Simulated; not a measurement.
# Direct or indirect: ZrSeS sheet (P3m1)

```xyz
3
Lattice="3.7438 0.0000 0.0000 -1.8719 3.2423 0.0000 0.0000 0.0000 29.8454" Properties=species:S:1:pos:R:3 pbc="T T T"
Zr    0.0000    0.0000    9.3317
Se    1.8719    1.0808   10.9686
S     0.0000    2.1615    7.9455
```

Method: PBE, independent particles, without spin-orbit coupling, line width 0.15 eV (Gaussian). The band structure gives a fundamental gap of 0.74 eV. The spectrum of vertical transitions near the edge:

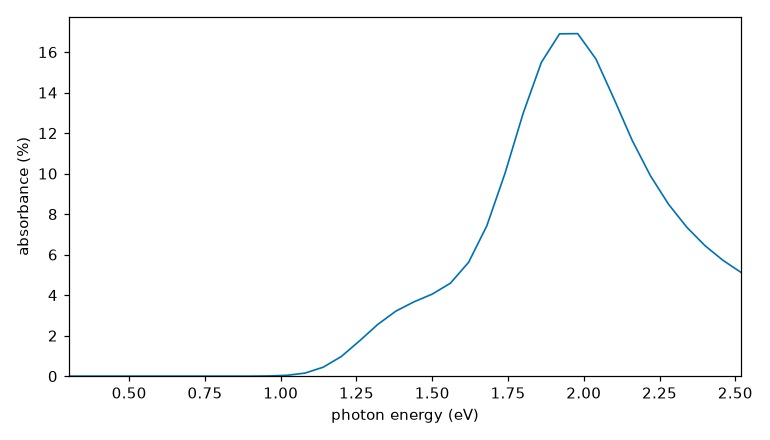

Problem. Is the gap direct or indirect, and about where do vertical transitions set in?

Solution. Indirect, by the band path, whose least direct gap is 1.26 eV. The curves fit this: they stay near zero above 0.74 eV and rise only from about 1.3 eV, though a forbidden direct transition would look alike. Lines are broadened by 0.15 eV, which spreads the edge, and phonons, which would give weak absorption from the fundamental gap up, are left out.

Note: cells built here by substitution need not match a known phase.

Run times and hardware (PBE, ZrSeS, 3 atoms, k-mesh 7×7×1, cutoff 420 eV), all on 4 threads of Arm Neoverse V2, shared host:

| run | dense mesh | wall time |
| --- | --- | --- |
| cell relaxation | – | 8.5 s |
| SCF and bands | – | 5.5 s |
| SCF and optical response | 18×18×1 | 67 s |

[Logs are printed without paths, hosts, clocks, repeated set-up lines and the standing remarks that a program may print on its own settings, such as how far it seeks lower states.]
